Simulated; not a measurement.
# Relaxation around I on the O site in La₂O₃

I on the O site in La₂O₃, a crystal with space group P3̄m1: charge state −1, in a supercell of 90 atoms. The atoms were relaxed with PBEsol.

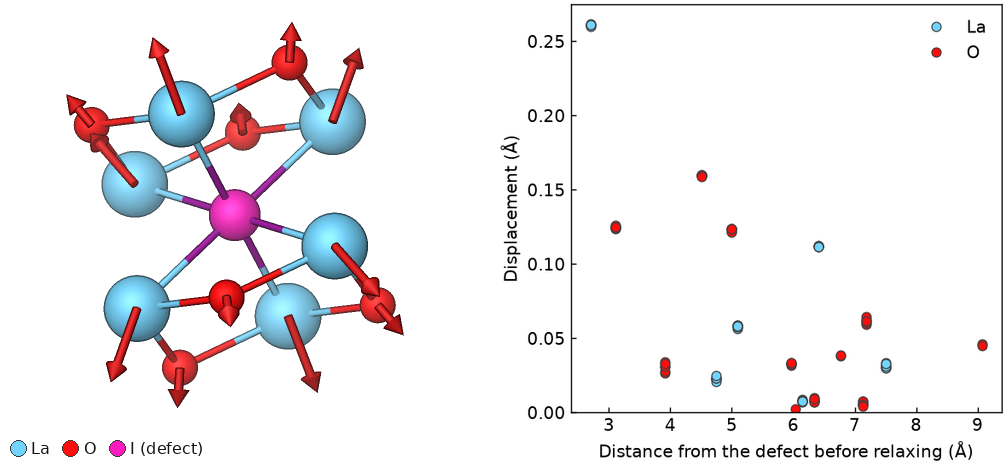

Left: the surroundings of the defect before relaxing, with arrows 6 times as long as the displacements. Right: how far each other atom moves.

The nearest neighbours of the I atom are six La. Their distance from it grows from 2.70 to 2.94 Å on average. The largest displacement of another atom is 0.26 Å; beyond 5.9 Å, half the shortest distance between a defect and its periodic image, no atom moves by more than 0.12 Å.

Measured cost: 1.9 min on 4 threads of Intel Xeon 6975P-C (Granite Rapids), shared host (relaxation of atoms, PBEsol, La36IO53, 90 atoms, charge -1, k-mesh 1×1×1, cutoff 420 eV).
